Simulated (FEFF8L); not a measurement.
# Fine structure above the Se K edge of KCu₄Se₃

KCu₄Se₃, tetragonal, space group P4/mmm (No. 123), with a = 4.019 Å and c = 9.720 Å. The EXAFS of one Se site was computed with FEFF from the structure: scattering paths within 5.5 Å, amplitude factor 0.9. Left: the oscillations, weighted by k². Right: the size of their Fourier transform over k from 3 to 14.5 1/Å. Ticks at the foot mark the neighbours' distances.

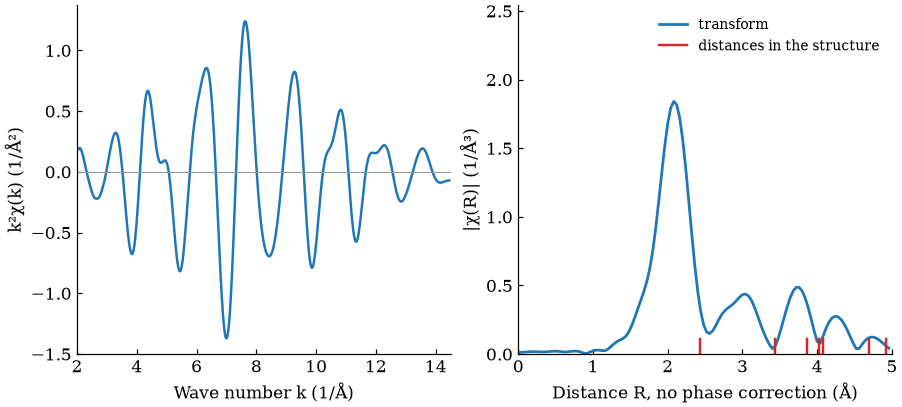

The transform's highest peak stands at 2.09 Å, 0.34 Å short of the nearest shell (four Cu at 2.42 Å): without a phase correction peaks appear at too small a distance. Farther out follow four K at 3.44 Å, one Se at 3.87 Å and four Se at 4.02 Å. The crystal has two inequivalent Se sites, over which a measurement averages. The curves are for 300 K; the thermal damping follows a Debye model with 320 K, an assumed value. As all pairs share one Debye temperature, stiff bonds come out too soft and soft ones too stiff.

Run time: 11 s on 1 thread of Arm Neoverse V2, shared host (FEFF8L, EXAFS paths, KCu4Se3, core hole full).
